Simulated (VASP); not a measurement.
# Bands of TlBiS₂ along high-symmetry lines, by element

TlBiS₂ (space group R3̄m, No. 166), a = 4.104 Å and c = 21.872 Å. An LDA calculation with spin–orbit coupling by VASP (a plane-wave cutoff of 350 eV and 6 × 6 × 6 k-points). The size of the dots shows how much of each state lies on each element, as shares of the weight projected on atoms.

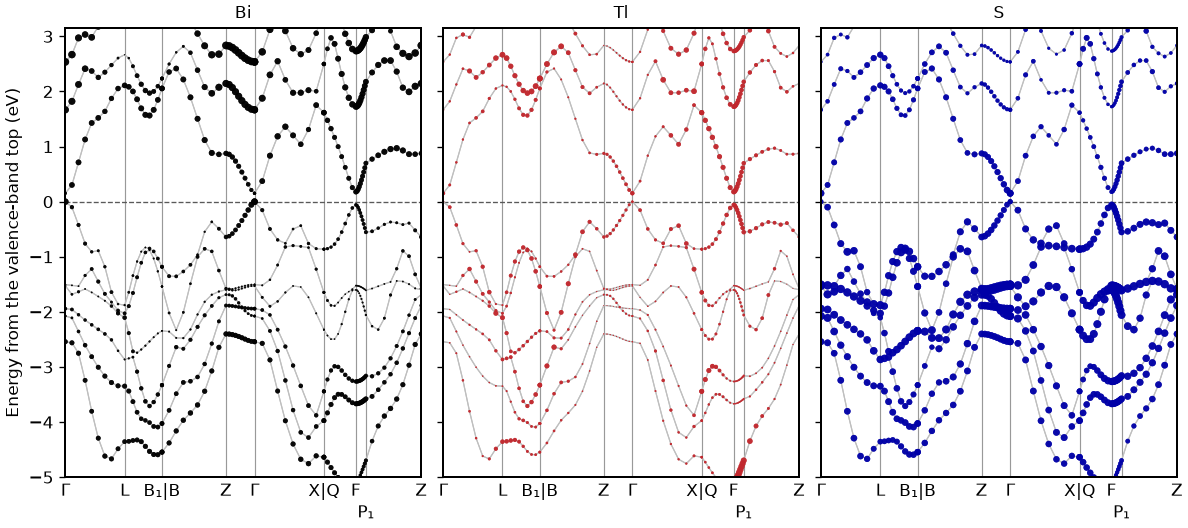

At the valence-band top, at Γ, 59 % of the weight lies on Bi, 34 % on S and 7 % on Tl. At the conduction-band bottom, at Γ, 63 % of the weight lies on S, 22 % on Tl and 15 % on Bi. Both band edges lie at Γ on this path. The gap is 0.15 eV and direct on this path, to within 0.01 eV. LDA as a rule gives too small a gap, so the measured one is probably larger.

Run time: 4.2 min on 8 MPI ranks of Intel Xeon Platinum 8259CL at 2.50GHz (Skylake/Cascade Lake), shared host (VASP, SCF and bands, LDA, spin-orbit, TlBiS2, 4 atoms, k-mesh 6×6×6, cutoff 350 eV).
